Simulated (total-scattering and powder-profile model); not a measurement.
# What X-rays and neutrons weigh differently in CoCu₂GeSe₄

CoCu₂GeSe₄ in the tetragonal space group I4̄, a = 5.600 Å and c = 11.165 Å (computed by DFT). Both functions were computed from this structure, cut at Q = 35 Å⁻¹.

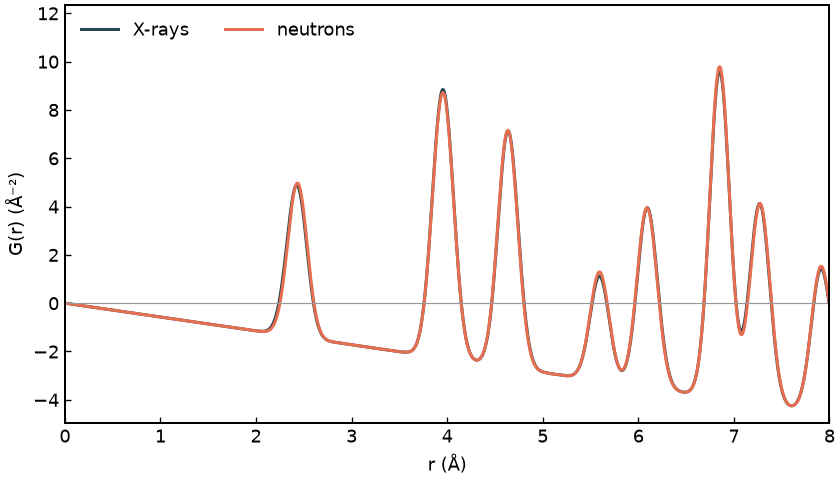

Every pair of atoms contributes at the same distance to both curves, but not with the same weight, since it counts by the product of what both atoms scatter. Co–Co pairs, nearest at 5.60 Å, have a weight of 0.73 with X-rays and 0.12 with neutrons (1 would be a pair of average scatterers). X-rays weigh atoms by their electrons (Se 34, Ge 32, Cu 29 and Co 27), neutrons by nuclear scattering lengths (Se 8.0 fm, Ge 8.2 fm, Cu 7.7 fm and Co 2.5 fm). The structure is taken as given: this run doesn't tell whether it is the form that the compound takes at room conditions.
